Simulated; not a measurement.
**Charge state −2 of O_i (10-fold void) in LiMgVO4 (Cmcm)**

Aim: the structure, spin and electronic states of O_i (10-fold void) in LiMgVO4 (Cmcm) with charge −2. The model is a cell of 56 host atoms with 1 O put in.

Program: an electronic-structure code. Level of theory: plane-wave PAW DFT, PBEsol; relaxation and single points of a defect supercell at fixed charge in a uniform background. Results are calculated unless marked as measured.

### Step 1. Starting point

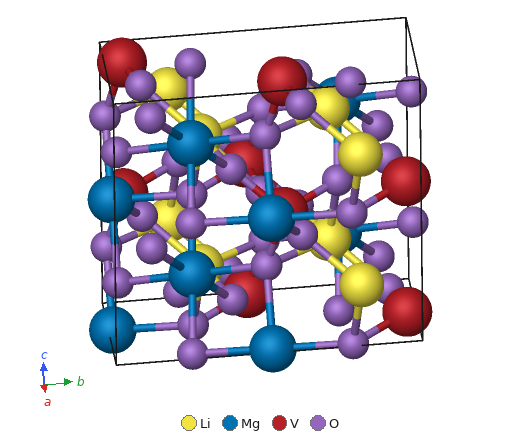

Start, viewed slightly off an axis; lithium yellow, magnesium blue, vanadium red, oxygen purple. Bonds to atoms that aren't drawn are left out. Some periodic images of atoms are drawn too.

The cell holds 57 atoms: 8 Li, 8 Mg, 8 V and 33 O. Cell: a = 10.594 Å, b = 8.385 Å, c = 10.248 Å, α = 68.5°, β = 47.4°, γ = 64.1°. It derives from LiMgVO4 (space group Cmcm). Nearest the centre at fractional (0.512, 0.488, 0.488): O57 at 0.00 Å, V18 at 2.00 Å, V23 at 2.00 Å, O31 at 2.00 Å, O45 at 2.00 Å, Li2 at 2.09 Å, Li7 at 2.09 Å, O52 at 2.18 Å. The cell carries charge −2.

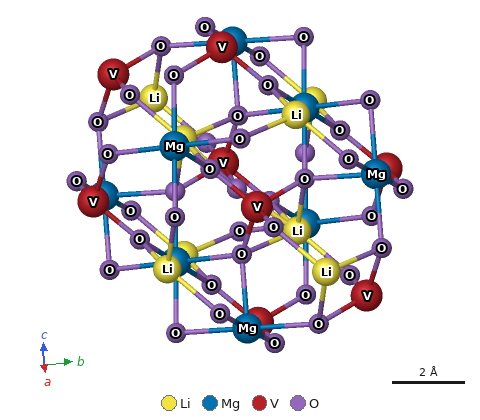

The atoms within 5 Å of the centre.

Known beforehand: the electronic dielectric constant, (3.63, 3.69, 3.60), and the static one, (12.15, 8.58, 7.38), from a response run on this crystal (DFPT, PBEsol) at that run's own cell.

The cell's shortest repeat is 8.4 Å.

### Step 2. Relaxation, PBEsol

Each atom starts 0.05 Å or so off its site in a random direction: a symmetric start keeps its symmetry, and would miss off-centre moves and Jahn–Teller distortions. Forces are taken at one point at (¼, ¼, ¼). The cell holds 2 electrons more than the neutral one, with a uniform background that keeps it neutral on the whole.

File qm2.relax/input.yaml:

```yaml
crystal:
  lattice:
    - [0.0, 8.5717248, 6.22503206]
    - [5.61714234, 0.0, 6.22503206]
    - [5.61714234, 8.5717248, 0.0]
  atoms:
    - { symbol: Li, position: [0.4561773, 0.2938227, 0.2061773] }
    - { symbol: Li, position: [0.4561773, 0.2938227, 0.7061773] }
    - { symbol: Li, position: [0.9561773, 0.7938227, 0.2061773] }
    - { symbol: Li, position: [0.9561773, 0.7938227, 0.7061773] }
    - { symbol: Li, position: [0.0438227, 0.2061773, 0.2938227] }
    - { symbol: Li, position: [0.0438227, 0.2061773, 0.7938227] }
    - { symbol: Li, position: [0.5438227, 0.7061773, 0.2938227] }
    - { symbol: Li, position: [0.5438227, 0.7061773, 0.7938227] }
    - { symbol: Mg, position: [0.0, 0.5, 0.0] }
    - { symbol: Mg, position: [0.0, 0.5, 0.5] }
    - { symbol: Mg, position: [0.5, 0.0, 0.0] }
    - { symbol: Mg, position: [0.5, 0.0, 0.5] }
    - { symbol: Mg, position: [0.25, 0.75, 0.25] }
    - { symbol: Mg, position: [0.25, 0.75, 0.75] }
    - { symbol: Mg, position: [0.75, 0.25, 0.25] }
    - { symbol: Mg, position: [0.75, 0.25, 0.75] }
    - { symbol: V, position: [0.30234376, 0.44765624, 0.05234376] }
    - { symbol: V, position: [0.30234376, 0.44765624, 0.55234376] }
    - { symbol: V, position: [0.80234376, 0.94765624, 0.05234376] }
    - { symbol: V, position: [0.80234376, 0.94765624, 0.55234376] }
    - { symbol: V, position: [0.19765624, 0.05234376, 0.44765624] }
    - { symbol: V, position: [0.19765624, 0.05234376, 0.94765624] }
    - { symbol: V, position: [0.69765624, 0.55234376, 0.44765624] }
    - { symbol: V, position: [0.69765624, 0.55234376, 0.94765624] }
    - { symbol: O, position: [0.35567399, 0.61446977, 0.38553023] }
    - { symbol: O, position: [0.35567399, 0.61446977, 0.88553023] }
    - { symbol: O, position: [0.85567399, 0.11446977, 0.38553023] }
    - { symbol: O, position: [0.85567399, 0.11446977, 0.88553023] }
    - { symbol: O, position: [0.25754378, 0.99245622, 0.26235582] }
    - { symbol: O, position: [0.25754378, 0.99245622, 0.76235582] }
    - { symbol: O, position: [0.75754378, 0.49245622, 0.26235582] }
    - { symbol: O, position: [0.75754378, 0.49245622, 0.76235582] }
    - { symbol: O, position: [0.24245622, 0.50754378, 0.23764418] }
    - { symbol: O, position: [0.24245622, 0.50754378, 0.73764418] }
    - { symbol: O, position: [0.74245622, 0.00754378, 0.23764418] }
    - { symbol: O, position: [0.74245622, 0.00754378, 0.73764418] }
    - { symbol: O, position: [0.36446977, 0.10567399, 0.39432601] }
    - { symbol: O, position: [0.36446977, 0.10567399, 0.89432601] }
    - { symbol: O, position: [0.86446977, 0.60567399, 0.39432601] }
    - { symbol: O, position: [0.86446977, 0.60567399, 0.89432601] }
    - { symbol: O, position: [0.14432601, 0.88553023, 0.11446977] }
    - { symbol: O, position: [0.14432601, 0.88553023, 0.61446977] }
    - { symbol: O, position: [0.64432601, 0.38553023, 0.11446977] }
    - { symbol: O, position: [0.64432601, 0.38553023, 0.61446977] }
    - { symbol: O, position: [0.48764418, 0.26235582, 0.49245622] }
    - { symbol: O, position: [0.48764418, 0.26235582, 0.99245622] }
    - { symbol: O, position: [0.98764418, 0.76235582, 0.49245622] }
    - { symbol: O, position: [0.98764418, 0.76235582, 0.99245622] }
    - { symbol: O, position: [0.01235582, 0.23764418, 0.00754378] }
    - { symbol: O, position: [0.01235582, 0.23764418, 0.50754378] }
    - { symbol: O, position: [0.51235582, 0.73764418, 0.00754378] }
    - { symbol: O, position: [0.51235582, 0.73764418, 0.50754378] }
    - { symbol: O, position: [0.13553023, 0.39432601, 0.10567399] }
    - { symbol: O, position: [0.13553023, 0.39432601, 0.60567399] }
    - { symbol: O, position: [0.63553023, 0.89432601, 0.10567399] }
    - { symbol: O, position: [0.63553023, 0.89432601, 0.60567399] }
    - { symbol: O, position: [0.512065, 0.487935, 0.487935] }
  host:
    repeats: [1, 1, 1]
    atoms:
      - { symbol: Li, position: [0.4561773, 0.2938227, 0.2061773] }
      - { symbol: Li, position: [0.4561773, 0.2938227, 0.7061773] }
      # ... 54 more atoms of the perfect host
total_charge: -2
basis:
  ecutwfc: 420
  xc_grid: 2
hamiltonian:
  xc: pbesol
kpoints:
  mp_grid: { grid: [1, 1, 1], shift: [0.25, 0.25, 0.25] }
scf:
  occupations: { method: fixed }
  max_iter: 100
output:
  forces: true
  charged_corrections:
    epsilon: [3.63, 3.69, 3.6]
    static_epsilon: [12.15, 8.58, 7.38]
    defect_position: [0.512065, 0.487935, 0.487935]
relax:
  f_tol: 0.02
  max_steps: 80
  random_displacement: { amplitude: 0.05, seed: 6791 }
checkpoint:
  write: "../qm2.relax.run"
  compress: false
  write_wavefunctions: true
  write_every: 100000
```

The run is started by

```bash
> dft run input.yaml --threads 4 --pin off --max-ram 7536MiB --backend cpu --events-out ev --progress --plain --runs-dir out
```

Numbers of over 12 decimals in the logs are rounded to 6 here.

Log:

```text
[... repeated set-up lines and file paths are left out, and long positions are rounded to six places ...]
Engine: dft, aarch64-unknown-linux-gnu
Pseudopotentials: kind: paw
Pseudopotential: Li, paw, valence charge 3, recommended cutoff 420 eV (normal), Li.paw
Pseudopotential: Mg, paw, valence charge 10, recommended cutoff 420 eV (normal), Mg.paw
Pseudopotential: V, paw, valence charge 13, recommended cutoff 420 eV (normal), V.paw
Pseudopotential: O, paw, valence charge 6, recommended cutoff 420 eV (normal), O.paw
Functional definition: PBEsol
  exchange = pbesol_x
  correlation = pbesol_c
Crystal: 57 atoms, lattice volume = 599.453 Å³
Basis set: ecut = 420 eV, 11639 PW (Γ), exchange–correlation on 144×120×144 points (8 copies of the dense FFT grid, shifted against one another)
Bands: 261, of which v1, the nominal top of the filled ones, is band 204 counted from 1 (203 counted from 0)
Symmetry: 1 space group operations
k-points: 1
Non-local potential: Li, projectors of the file, l = 0: 3, l = 1: 2, l = 2: 1
Non-local potential: Mg, projectors of the file, l = 0: 3, l = 1: 2, l = 2: 1
Non-local potential: V, projectors of the file, l = 0: 3, l = 1: 2, l = 2: 3, l = 3: 1
Non-local potential: O, projectors of the file, l = 0: 2, l = 1: 2, l = 2: 1
PAW form: soft (Blöchl's): semilocal exchange-correlation on the pseudo side does not see the compensation charge
PAW frozen core: Mg, regenerated for the run's functional, and the local potential with it (the file was generated under x = pbe(κ = 0.804, μ = 0.219515), c = pbe(β = 0.066725))
PAW frozen core: V, regenerated for the run's functional, and the local potential with it (the file was generated under x = pbe(κ = 0.804, μ = 0.219515), c = pbe(β = 0.066725))
PAW frozen core: O, regenerated for the run's functional, and the local potential with it (the file was generated under x = pbe(κ = 0.804, μ = 0.219515), c = pbe(β = 0.066725))
PAW one-centre angular grid: Li, 110 points (default); XC on 64 Gauss nodes
PAW one-centre angular grid: Mg, 110 points (default); XC on 64 Gauss nodes
PAW one-centre angular grid: V, 590 points (default); XC on 64 Gauss nodes
PAW one-centre angular grid: O, 110 points (default); XC on 64 Gauss nodes
Initial density: superposition of atomic densities (neutral atoms scaled as one to the charged cell's electrons: chi_scale 0, normalization atom), corrected by the library's trained network
Initial wavefunctions: pseudopotential atomic-orbital guess
Functional: x = pbesol(κ = 0.804, μ = 0.123457), c = pbesol(β = 0.046)
SCF iter   1: F=—  HF=-58549.632509 eV  |F-HF|=—  |Δ(HF+E_count)|=         —  Δρ=3.69e-2  dr2=1.15e1  ethr=1.77e-3  ⟨swp⟩=5.0  Hψ=694  notcnv=0  defer=52
preconditioner: auto → Resta (q_TF=auto, 2.559 Å⁻¹)  ε∞=5.4  [insulator: Δε(μ)=1.636 eV  Ē_g=11.745 eV  n_scr=174 (ndim 8)  ℏωp=24.6 eV  f_vac=0.018  ε∞_Penn≈5.4]
SCF iter   2: F=—  HF=-58550.956251 eV  |F-HF|=—  |Δ(HF+E_count)|=    1.32e0  Δρ=1.03e-1  dr2=1.08e2  ethr=1.77e-3  ⟨swp⟩=2.0  Hψ=377  notcnv=0  defer=52  recentre
SCF iter   3: F=—  HF=-58548.836966 eV  |F-HF|=—  |Δ(HF+E_count)|=    2.12e0  Δρ=3.05e-2  dr2=9.20e0  ethr=1.77e-3  ⟨swp⟩=2.0  Hψ=417  notcnv=0  defer=46
SCF iter   4: F=—  HF=-58547.916880 eV  |F-HF|=—  |Δ(HF+E_count)|=   9.20e-1  Δρ=2.12e-2  dr2=5.33e0  ethr=1.77e-3  ⟨swp⟩=2.0  Hψ=278  notcnv=0  defer=53
SCF iter   5: F=—  HF=-58547.637191 eV  |F-HF|=—  |Δ(HF+E_count)|=   2.80e-1  Δρ=4.70e-2  dr2=1.73e1  ethr=1.31e-3  ⟨swp⟩=2.0  Hψ=281  notcnv=0  defer=51  recentre
SCF iter   6: F=—  HF=-58547.471057 eV  |F-HF|=—  |Δ(HF+E_count)|=   1.66e-1  Δρ=1.80e-2  dr2=3.63e0  ethr=1.31e-3  ⟨swp⟩=2.0  Hψ=286  notcnv=0  defer=46
SCF iter   7: F=—  HF=-58547.251275 eV  |F-HF|=—  |Δ(HF+E_count)|=   2.20e-1  Δρ=6.99e-3  dr2=4.97e-1  ethr=8.89e-4  ⟨swp⟩=2.0  Hψ=225  notcnv=0  defer=51
SCF iter   8: F=—  HF=-58547.227231 eV  |F-HF|=—  |Δ(HF+E_count)|=   2.40e-2  Δρ=1.49e-2  dr2=1.87e0  ethr=1.22e-4  ⟨swp⟩=2.0  Hψ=274  notcnv=0  defer=55  recentre
SCF iter   9: F=—  HF=-58547.254352 eV  |F-HF|=—  |Δ(HF+E_count)|=   2.71e-2  Δρ=8.91e-3  dr2=8.37e-1  ethr=1.22e-4  ⟨swp⟩=3.0  Hψ=288  notcnv=0  defer=54
SCF iter  10: F=—  HF=-58547.275642 eV  |F-HF|=—  |Δ(HF+E_count)|=   2.13e-2  Δρ=1.26e-2  dr2=1.62e0  ethr=1.22e-4  ⟨swp⟩=3.0  Hψ=219  notcnv=0  defer=55
[...]
SCF iter  91: F=—  HF=-58547.201782 eV  |F-HF|=—  |Δ(HF+E_count)|=   2.56e-4  Δρ=3.78e-2  dr2=1.26e1  ethr=3.02e-6  ⟨swp⟩=1.0  Hψ=216  notcnv=0  defer=45
SCF iter  92: F=—  HF=-58547.201625 eV  |F-HF|=—  |Δ(HF+E_count)|=   1.58e-4  Δρ=3.67e-2  dr2=1.19e1  ethr=3.02e-6  ⟨swp⟩=1.0  Hψ=216  notcnv=0  defer=45
SCF iter  93: F=—  HF=-58547.202106 eV  |F-HF|=—  |Δ(HF+E_count)|=   4.81e-4  Δρ=3.81e-2  dr2=1.29e1  ethr=3.02e-6  ⟨swp⟩=1.0  Hψ=216  notcnv=0  defer=45
SCF iter  94: F=—  HF=-58547.203049 eV  |F-HF|=—  |Δ(HF+E_count)|=   9.43e-4  Δρ=3.87e-2  dr2=1.32e1  ethr=3.02e-6  ⟨swp⟩=1.0  Hψ=216  notcnv=0  defer=45
SCF iter  95: F=—  HF=-58547.202458 eV  |F-HF|=—  |Δ(HF+E_count)|=   5.92e-4  Δρ=3.87e-2  dr2=1.32e1  ethr=3.02e-6  ⟨swp⟩=1.0  Hψ=216  notcnv=0  defer=45
SCF iter  96: F=—  HF=-58547.201684 eV  |F-HF|=—  |Δ(HF+E_count)|=   7.74e-4  Δρ=1.30e-3  dr2=1.12e-2  ethr=3.02e-6  ⟨swp⟩=1.0  Hψ=216  notcnv=0  defer=45
SCF iter  97: F=—  HF=-58547.201704 eV  |F-HF|=—  |Δ(HF+E_count)|=   2.00e-5  Δρ=2.92e-3  dr2=7.56e-2  ethr=2.74e-6  ⟨swp⟩=1.0  Hψ=216  notcnv=0  defer=45  recentre
SCF iter  98: F=—  HF=-58547.202448 eV  |F-HF|=—  |Δ(HF+E_count)|=   7.45e-4  Δρ=3.27e-3  dr2=9.45e-2  ethr=2.74e-6  ⟨swp⟩=1.0  Hψ=481  notcnv=0
SCF iter  99: F=—  HF=-58547.202594 eV  |F-HF|=—  |Δ(HF+E_count)|=   1.46e-4  Δρ=2.18e-2  dr2=4.20e0  ethr=2.74e-6  ⟨swp⟩=1.0  Hψ=481  notcnv=0  recentre
SCF iter 100: F=—  HF=-58547.202429 eV  |F-HF|=—  |Δ(HF+E_count)|=   1.65e-4  Δρ=3.84e-3  dr2=1.30e-1  ethr=2.74e-6  ⟨swp⟩=1.0  Hψ=481  notcnv=0
Error: did not converge after 100 iterations: dr2 = 1.30e-1 (threshold 1.00e-5), under the density mixer `msr1`, which `scf.mixing.algorithm: auto` chose by the deck's other keys (type `scf.mixing.algorithm: msr1` to keep it); [...]
```

It took 36 s on 4 threads of Arm Neoverse V2, shared host; peak memory 1.1 GiB.

The column dr2 measures how far the density is from self-consistency, as an energy; F and HF (Harris–Foulkes) agree once it is small.

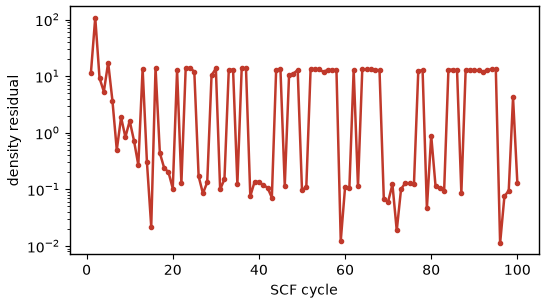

Residual by cycle in this run.

The run stopped without converging, so none of its numbers is a property of the system.

After 100 cycles the residual stands at 0.13, against 0.11 at cycle 51 and a least value of 0.011. The cap of 100 cycles in the input ended the loop.

The program's message: “Error: did not converge after 100 iterations: dr2 = 1.30e-1 (threshold 1.00e-5), under the density mixer `msr1`, which `scf.mixing.algorithm: auto` chose by the deck's other keys (type `scf.mixing.alg …”

[end of part 1 of 3]

[Logs are printed without paths, hosts, clocks, repeated set-up lines and the standing remarks that a program may print on its own settings, such as how far it seeks lower states.]

[Hosts, paths, dates, database ids (printed as entryN), source tags and the programs' standing remarks are cut or masked in the printed files.]

[A defect's name tells the site on which it was built; relaxed atoms can leave that site.]

[For some hosts the program warned that the k-mesh of the response run may be too coarse for force constants and the static dielectric constant; such warnings are not shown here.]
